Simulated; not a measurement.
**MnPt3: convergence and cost**

This session on MnPt3 sets out to see how the smearing width on a coarse mesh moves the results.

Computed with an electronic-structure code (DFT PBEsol, scalar-relativistic, plane waves, PAW, unless a step's input says otherwise).

1 further run of the same task is left out (set aside as unsound or not needed). Runs told in other sessions of the task aren't counted.

**1. The starting structure**

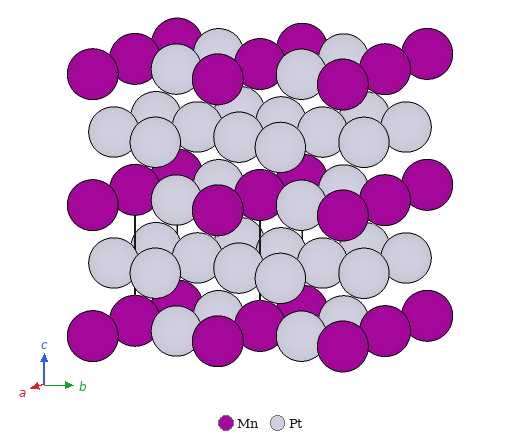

Start, viewed slightly off an axis; manganese purple, platinum light grey. 2×2×2 cells are drawn. Atoms on the faces are drawn again on the opposite ones.

Structure file:

```
CELL_PARAMETERS angstrom
3.89700 0.00000 0.00000
0.00000 3.89700 0.00000
0.00000 0.00000 3.89700
ATOMIC_POSITIONS crystal
Mn 0.00000 0.00000 0.00000
Pt 0.00000 0.50000 0.50000
Pt 0.50000 0.00000 0.50000
Pt 0.50000 0.50000 0.00000
```

The structure comes from the Crystallography Open Database; it is used as listed.

**2. The base input**

input.yaml

```yaml
crystal:
  lattice:
    - [3.897, 0.0, 0.0]
    - [0.0, 3.897, 0.0]
    - [0.0, 0.0, 3.897]
  atoms:
    - { symbol: Mn, position: [0.0, 0.0, 0.0], spin: 4.1 }
    - { symbol: Pt, position: [0.0, 0.5, 0.5], spin: 0.13 }
    - { symbol: Pt, position: [0.5, 0.0, 0.5], spin: 0.13 }
    - { symbol: Pt, position: [0.5, 0.5, 0.0], spin: 0.13 }
basis:
  ecutwfc: 420
kpoints:
  mp_grid: { grid: [12, 12, 12] }
hamiltonian:
  xc: pbesol
scf:
  occupations: { method: gaussian, width: 0.1 }
output:
  forces: true
  stress: true
  eigenvalues: true
  populations: true
magnetization:
  spin_polarized: true
```

Its results, from an earlier run: -10255.3620 eV/atom at zero smearing, pressure -4.43 GPa, largest force 0.000 eV/Å, no gap on the mesh, site moments Mn +3.73, Pt +0.15 (×3) μB, in 11 SCF cycles and 70 s.

**3. Smearing width on a coarse mesh set to Gaussian 0.01 eV**

input.yaml

```yaml
crystal:
  lattice:
    - [3.897, 0.0, 0.0]
    - [0.0, 3.897, 0.0]
    - [0.0, 0.0, 3.897]
  atoms:
    - { symbol: Mn, position: [0.0, 0.0, 0.0], spin: 4.11 }
    - { symbol: Pt, position: [0.0, 0.5, 0.5], spin: 0.16 }
    - { symbol: Pt, position: [0.5, 0.0, 0.5], spin: 0.16 }
    - { symbol: Pt, position: [0.5, 0.5, 0.0], spin: 0.16 }
basis:
  ecutwfc: 420
kpoints:
  mp_grid: { grid: [6, 6, 6] }
hamiltonian:
  xc: pbesol
scf:
  occupations: { method: gaussian, width: 0.01 }
output:
  forces: true
  stress: true
  eigenvalues: true
  populations: true
magnetization:
  spin_polarized: true
```

Launch:

```console
dft run input.yaml --threads 1 --pin off --max-ram 2560MiB --backend cpu --events-out ev --progress --plain --runs-dir out
```

What it wrote, cut to the lines that bear on the results:

```text
Warning: RAYON_NUM_THREADS=1 ignored (pool sized by the plan → 1); use --threads N
[...]
Pseudopotentials: kind: paw
Pseudopotential: Mn, paw, valence charge 15, recommended cutoff 420 eV (normal), Mn.paw
Pseudopotential: Pt, paw, valence charge 18, recommended cutoff 420 eV (normal), Pt.paw
Functional definition: PBEsol
[...]
Crystal: 4 atoms, lattice volume = 59.182 Å³
Basis set: ecut = 420 eV, 1189 PW (Γ), exchange–correlation on 54×54×54 points (8 copies of the dense FFT grid, shifted against one another)
Bands: 45, of which v1, the nominal top of the filled ones, is band 35 counted from 1 (34 counted from 0)
Symmetry: 48 space group operations
Space group: Pm-3m (ITA 221), of the structure as read, at distance tolerance 3.9e-5 Å
Magnetic group: BNS 221.92 (UNI 1594), of the structure as read, at distance tolerance 3.9e-5 Å
k-points: 20 of 216
[...]
Starting moments: Σ|m| = 4.59 μB on 4 of 4 sites
[...]
SCF iter   1: F=—  HF=-41022.733694 eV  |F-HF|=—  |Δ(HF+E_count)|=         —  Δρ=7.96e-2 (↑7.13e-2 ↓7.96e-2)  dr2=1.89e1  dr2_m=4.64e-2  M=4.362 μB ∫|m|=4.427 μB  β_m=0.30  ethr=3.10e-3  ⟨swp⟩=5.6  Hψ=6040  notcnv=0
[...]
spin=Collinear: Kerker preconditioning applied to the charge; magnetization (m = ρ↑ − ρ↓) channel mixes plain (no charge-response kernel on spin).
[...]
spin=Collinear: Resta preconditioning applied to the charge; magnetization (m = ρ↑ − ρ↓) channel mixes plain (no charge-response kernel on spin).
[...]
SCF iter  11: F=-41021.409653 eV  HF=-41021.409653 eV  |F-HF|=4.53e-9  |Δ(HF+E_count)|=   1.32e-9  Δρ=1.62e-6 (↑1.29e-6 ↓1.62e-6)  dr2=4.71e-9  dr2_m=2.86e-10  M=4.023 μB ∫|m|=4.232 μB  ethr=4.19e-11  ⟨swp⟩=7.9  Hψ=7309  notcnv=0
[...]
SCF converged after 11 iterations
Magnetization: 4.0228 μB (36.5114 up, 32.4886 down)
Absolute magnetization: 4.2348 μB (∫|ρ↑−ρ↓|, with the PAW one-centre terms)
Spin contamination: 0.2982 ħ² per cell (⟨S²⟩ above its minimum at these occupations)
Per-site moments (μB) at R_I (Å): [(3.7268910823969703, 1.1366829895921402), (0.08777276898753664, 1.1366829895921402), (0.08777276898753725, 1.1366829895921402), (0.08777276898753632, 1.1366829895921402)]
Free energy (F): -41021.409653 eV
[...]
E sigma→0 (E₀):  -41021.409502 eV
Entropy (-TS):   -0.000301 eV (-0.075 meV/atom)
Fermi energy:    21.429099 eV
[...]
--- Forces (eV/Å), atoms counted from 1 ---
  atom   1  Mn    -0.00000000     0.00000000    -0.00000000
  atom   2  Pt     0.00000000    -0.00000000    -0.00000000
  atom   3  Pt     0.00000000    -0.00000000     0.00000000
  atom   4  Pt     0.00000000    -0.00000000     0.00000000
[...]
--- Stress (GPa, compression-positive) ---
       -4.219029       0.000000      -0.000000
        0.000000      -4.219029       0.000000
        0.000000       0.000000      -4.219029
  P = ⅓ Tr σ = -4.2190 GPa (-42.190 kbar)
--- Band table (eV; the first three rows and the last of 40) ---
[...]
--- Löwdin populations: 4 sites ---
  site symbol       q [e]    m [muB]
     0     Mn     14.4500     3.8341
     1     Pt     17.9568     0.0786
     2     Pt     17.9568     0.0786
     3     Pt     17.9568     0.0786
  spilling = 0.009848 (of n_electrons = 69.000000)
```

Run time: 20 s. Hardware: 1 thread of Intel Xeon at 2.50GHz (Skylake/Cascade Lake), shared host; peak memory 0.44 GiB.

Result: -10255.3524 eV/atom at zero smearing, pressure -4.22 GPa and no gap on the mesh. Site moments in spheres: Mn +3.73, Pt +0.09 (×3) μB; cell moment 4.02 μB.

**4. Smearing width on a coarse mesh set to Gaussian 0.05 eV**

input.yaml: that of step 3 with these lines changed.

```diff
@@ -17,3 +17,3 @@
 scf:
-  occupations: { method: gaussian, width: 0.01 }
+  occupations: { method: gaussian, width: 0.05 }
 output:
```

Launch:

```console
dft run input.yaml --threads 1 --pin off --max-ram 2560MiB --backend cpu --events-out ev --progress --plain --runs-dir out
```

What it wrote:

```text
Warning: RAYON_NUM_THREADS=1 ignored (pool sized by the plan → 1); use --threads N
Engine: dft, x86_64-unknown-linux-gnu
[... 4 set-up lines as earlier in the session ...]
  exchange = pbesol_x
  correlation = pbesol_c
Crystal: 4 atoms, lattice volume = 59.182 Å³
Basis set: ecut = 420 eV, 1189 PW (Γ), exchange–correlation on 54×54×54 points (8 copies of the dense FFT grid, shifted against one another)
Bands: 45, of which v1, the nominal top of the filled ones, is band 35 counted from 1 (34 counted from 0)
[... 2 set-up lines as earlier in the session ...]
Magnetic group: BNS 221.92 (UNI 1594), of the structure as read, at distance tolerance 3.9e-5 Å
k-points: 20 of 216
Non-local potential: Mn, projectors of the file, l = 0: 3, l = 1: 2, l = 2: 3, l = 3: 1
Non-local potential: Pt, projectors of the file, l = 0: 3, l = 1: 2, l = 2: 2, l = 3: 1
PAW form: soft (Blöchl's): semilocal exchange-correlation on the pseudo side does not see the compensation charge
PAW frozen core: Mn, regenerated for the run's functional, and the local potential with it (the file was generated under x = pbe(κ = 0.804, μ = 0.2195149727645171), c = pbe(β = 0.06672455060314922))
PAW frozen core: Pt, regenerated for the run's functional, and the local potential with it (the file was generated under x = pbe(κ = 0.804, μ = 0.2195149727645171), c = pbe(β = 0.06672455060314922))
PAW one-centre angular grid: Mn, 590 points (default); XC on 64 Gauss nodes
PAW one-centre angular grid: Pt, 590 points (default); XC on 64 Gauss nodes
Initial density: superposition of atomic densities (chi_scale 0.1, normalization cell, long waves kept (reshape's long-wave potential 0.00 eV rms))
Starting moments: Σ|m| = 4.59 μB on 4 of 4 sites
Initial wavefunctions: pseudopotential atomic-orbital guess
Functional: x = pbesol(κ = 0.804, μ = 0.12345679012345678), c = pbesol(β = 0.046)
SCF iter   1: F=—  HF=-41022.740540 eV  |F-HF|=—  |Δ(HF+E_count)|=         —  Δρ=8.00e-2 (↑7.09e-2 ↓8.00e-2)  dr2=1.89e1  dr2_m=5.00e-2  M=4.399 μB ∫|m|=4.462 μB  β_m=0.30  ethr=3.10e-3  ⟨swp⟩=6.0  Hψ=5975  notcnv=0  defer=10
Mixer restart at iter 1: flushing history
preconditioner: auto → Kerker (q_TF=auto, 2.799 Å⁻¹)  [metal: Δε(μ)=0.040 eV  Ē_g=9.228 eV  σ=0.050 eV  W_gap=0.40  n_scr=26 (ndim 8)  ℏωp=29.4 eV  f_vac=0.000  D(μ)=4.35/eV (n_scr^D=56)]
spin=Collinear: Kerker preconditioning applied to the charge; magnetization (m = ρ↑ − ρ↓) channel mixes plain (no charge-response kernel on spin).
SCF iter   2: F=—  HF=-41022.488706 eV  |F-HF|=—  |Δ(HF+E_count)|=   2.52e-1  Δρ=5.10e-2 (↑4.14e-2 ↓5.10e-2)  dr2=8.07e0  dr2_m=2.02e-2  M=4.215 μB ∫|m|=4.323 μB  β_m=0.51  ethr=3.10e-3  ⟨swp⟩=2.6  Hψ=3116  notcnv=0  defer=155
SCF iter   3: F=—  HF=-41021.474152 eV  |F-HF|=—  |Δ(HF+E_count)|=    1.01e0  Δρ=1.24e-2 (↑1.24e-2 ↓1.20e-2)  dr2=7.25e-1  dr2_m=1.21e-3  M=4.071 μB ∫|m|=4.268 μB  β_m=0.57  ethr=3.10e-3  ⟨swp⟩=2.5  Hψ=3111  notcnv=0  defer=160
SCF iter   4: F=—  HF=-41021.268763 eV  |F-HF|=—  |Δ(HF+E_count)|=   2.05e-1  Δρ=9.45e-3 (↑9.05e-3 ↓9.45e-3)  dr2=1.23e-1  dr2_m=9.67e-4  M=4.060 μB ∫|m|=4.265 μB  β_m=0.78  ethr=1.05e-3  ⟨swp⟩=2.1  Hψ=2419  notcnv=0  defer=152
SCF iter   5: F=—  HF=-41021.396843 eV  |F-HF|=—  |Δ(HF+E_count)|=   1.28e-1  Δρ=6.02e-3 (↑1.74e-3 ↓6.02e-3)  dr2=2.85e-2  dr2_m=3.56e-3  M=4.083 μB ∫|m|=4.281 μB  β_m=0.89  ethr=1.79e-4  ⟨swp⟩=2.2  Hψ=2967  notcnv=0  defer=152
SCF iter   6: F=—  HF=-41021.412631 eV  |F-HF|=—  |Δ(HF+E_count)|=   1.58e-2  Δρ=2.01e-3 (↑2.01e-3 ↓5.46e-4)  dr2=2.10e-3  dr2_m=4.19e-4  M=4.082 μB ∫|m|=4.283 μB  β_m=0.94  ethr=4.13e-5  ⟨swp⟩=2.0  Hψ=3258  notcnv=0  defer=152
SCF iter   7: F=—  HF=-41021.412244 eV  |F-HF|=—  |Δ(HF+E_count)|=   3.87e-4  Δρ=4.89e-4 (↑4.89e-4 ↓2.76e-4)  dr2=2.74e-4  dr2_m=1.08e-5  M=4.077 μB ∫|m|=4.279 μB  β_m=0.97  ethr=3.05e-6  ⟨swp⟩=2.0  Hψ=2725  notcnv=0  defer=152
SCF iter   8: F=—  HF=-41021.412199 eV  |F-HF|=—  |Δ(HF+E_count)|=   4.48e-5  Δρ=5.49e-5 (↑5.49e-5 ↓5.32e-5)  dr2=7.25e-6  dr2_m=6.61e-7  M=4.074 μB ∫|m|=4.276 μB  β_m=0.99  ethr=3.97e-7  ⟨swp⟩=2.0  Hψ=2483  notcnv=0  defer=152
SCF iter   9: F=—  HF=-41021.412202 eV  |F-HF|=—  |Δ(HF+E_count)|=   2.89e-6  Δρ=1.51e-5 (↑1.49e-5 ↓1.51e-5)  dr2=1.29e-7  dr2_m=9.42e-8  M=4.074 μB ∫|m|=4.275 μB  β_m=0.96  ethr=1.05e-8  ⟨swp⟩=2.0  Hψ=2528  notcnv=0  defer=152
SCF iter  10: F=—  HF=-41021.412202 eV  |F-HF|=—  |Δ(HF+E_count)|=   2.02e-8  Δρ=7.08e-6 (↑7.08e-6 ↓4.47e-6)  dr2=9.41e-8  dr2_m=1.65e-9  M=4.074 μB ∫|m|=4.275 μB  β_m=0.96  ethr=1.86e-10  ⟨swp⟩=2.1  Hψ=2872  notcnv=0  defer=152
SCF iter  11: F=-41021.412202 eV  HF=-41021.412202 eV  |F-HF|=1.64e-8  |Δ(HF+E_count)|=   1.16e-8  Δρ=2.67e-6 (↑2.44e-6 ↓2.67e-6)  dr2=1.80e-8  dr2_m=9.83e-11  M=4.074 μB ∫|m|=4.275 μB  ethr=1.36e-10  ⟨swp⟩=8.1  Hψ=7314  notcnv=0
SCF 1 converged in 11 iterations: F = -41021.412202 eV  dr2 = 1.80e-8
SCF converged after 11 iterations
Magnetization: 4.0737 μB (36.5368 up, 32.4632 down)
Absolute magnetization: 4.2778 μB (∫|ρ↑−ρ↓|, with the PAW one-centre terms)
Spin contamination: 0.2619 ħ² per cell (⟨S²⟩ above its minimum at these occupations)
Per-site moments (μB) at R_I (Å): [(3.7286156509068387, 1.1366829895921402), (0.10410664487710883, 1.1366829895921402), (0.10410664487710891, 1.1366829895921402), (0.10410664487710931, 1.1366829895921402)]
Free energy (F): -41021.412202 eV
Harris-Foulkes:  -41021.412202 eV  (|F-HF|=1.64e-8)
Internal energy: -41021.406649 eV  (E = F + TS)
E sigma→0 (E₀):  -41021.409426 eV
Entropy (-TS):   -0.005553 eV (-1.388 meV/atom)
Fermi energy:    21.407548 eV
--- Per-component energies (eV) ---
  E_band       = -636.049121
  E_kinetic    = 2215.336375
  E_local      = -6254.571136  (includes V_loc(G=0)·N_el)
  E_nonlocal   = 855.786351
  E_hartree    = 2387.267507
  E_xc         = -893.668216
  E_vxc        = -1051.994266  (∫ρ·V_xc dr)
  E_paw        = -29222.256836  (= ΣΔE_a)
  E_vpaw       = -1175.142925  (= ΣTr[D̂ρ^β])
  E_aug_tail   = 0.000526  (compensation charges beyond the density's cutoff)
  E_ewald      = -10110.331814
  E_core_change = 1.030594  (= ΣΔE_core)
  E_smearing   = -0.005553  (= −TS)
  E_closure    = -0.000000  (closes the sum)
  Σ components = -41021.412202   (vs F -41021.412202, Δ=0.00e0)
--- Forces (eV/Å), atoms counted from 1 ---
  atom   1  Mn     0.00000000    -0.00000000    -0.00000000
  atom   2  Pt     0.00000000     0.00000000    -0.00000000
  atom   3  Pt     0.00000000    -0.00000000     0.00000000
  atom   4  Pt     0.00000000     0.00000000     0.00000000
  max |Σ_I F_I| component: 2.04e-28 eV/Å
--- Stress (GPa, compression-positive) ---
       -4.203142       0.000000       0.000000
        0.000000      -4.203142       0.000000
        0.000000       0.000000      -4.203142
  P = ⅓ Tr σ = -4.2031 GPa (-42.031 kbar)
--- Band table (eV; the first three rows and the last of 40) ---
  k-point 0 ↑: bands = ["-77.1680", "-77.1316", "-77.1316", "-59.4042", "-31.5259", "-31.5259", "-31.5259", "-31.2876", "-31.2876", "-31.2876", "-31.1836", "-31.1836", "-31.1836", "-28.2626", "-28.2626", "-28.2626", "11.4941", "14.3357", "14.9461", "14.9461", "15.1653", "15.1653", "15.1653", "17.9984", "17.9984", "17.9984", "19.7574", "19.7574", "20.9844", "20.9844", "21.1673", "21.1673", "21.1673", "21.4946", "21.9629", "21.9629", "21.9629", "23.0433", "23.0433", "23.0433", "29.7356", "29.7356", "31.4823", "32.3148", "32.3148"]
  k-point 1 ↑: bands = ["-77.1659", "-77.1337", "-77.1316", "-59.4042", "-31.5132", "-31.5132", "-31.5039", "-31.2914", "-31.2914", "-31.2885", "-31.2071", "-31.1924", "-31.1924", "-28.2645", "-28.2633", "-28.2633", "11.8527", "14.5622", "15.0478", "15.2291", "15.2972", "15.3780", "15.3780", "17.7947", "18.1448", "18.1448", "19.5488", "19.8320", "20.1525", "20.1525", "20.6474", "20.8296", "21.1633", "21.1791", "21.1791", "21.2004", "21.5893", "21.9638", "24.6734", "24.6734", "29.5257", "29.8165", "32.2899", "32.2899", "32.5708"]
  k-point 2 ↑: bands = ["-77.1603", "-77.1393", "-77.1316", "-59.4042", "-31.4831", "-31.4831", "-31.4436", "-31.3043", "-31.3043", "-31.2903", "-31.2704", "-31.2093", "-31.2093", "-28.2684", "-28.2648", "-28.2648", "12.8393", "14.9663", "15.2917", "15.6460", "15.9510", "16.0000", "16.0000", "17.3059", "18.3509", "18.3509", "18.7862", "18.7862", "18.9821", "19.4114", "19.9305", "19.9912", "20.1324", "20.2844", "20.2844", "20.8040", "21.1566", "21.9656", "26.9096", "26.9096", "29.1101", "29.1564", "31.1080", "31.1080", "31.9558"]
  k-point 19 ↓: bands = ["-77.0698", "-77.0698", "-77.0698", "-55.3759", "-31.5832", "-31.3709", "-31.3709", "-31.3709", "-31.1478", "-31.1478", "-31.0762", "-31.0762", "-31.0762", "-24.3136", "-24.3136", "-24.3136", "14.6525", "14.6525", "14.6525", "14.8373", "17.5581", "17.5581", "17.5581", "18.5715", "18.5715", "18.5715", "19.3299", "19.3299", "20.9051", "20.9771", "20.9771", "20.9771", "21.5991", "21.5991", "21.5991", "23.2686", "23.2686", "23.2686", "23.6452", "23.6452", "27.2861", "27.2861", "27.2861", "29.6437", "36.1052"]
--- Löwdin populations: 4 sites ---
  site symbol       q [e]    m [muB]
     0     Mn     14.4511     3.8355
     1     Pt     17.9564     0.0954
     2     Pt     17.9564     0.0954
     3     Pt     17.9564     0.0954
  spilling = 0.009853 (of n_electrons = 69.000000)
```

Wall time 20 s (1 thread of Intel Xeon at 2.50GHz (Skylake/Cascade Lake), shared host); peak memory 0.44 GiB.

Read-out: -10255.3524 eV/atom at zero smearing, pressure -4.20 GPa and no gap on the mesh. Site moments in spheres: Mn +3.73, Pt +0.10 (×3) μB; cell moment 4.07 μB.

[end of part 1 of 2]
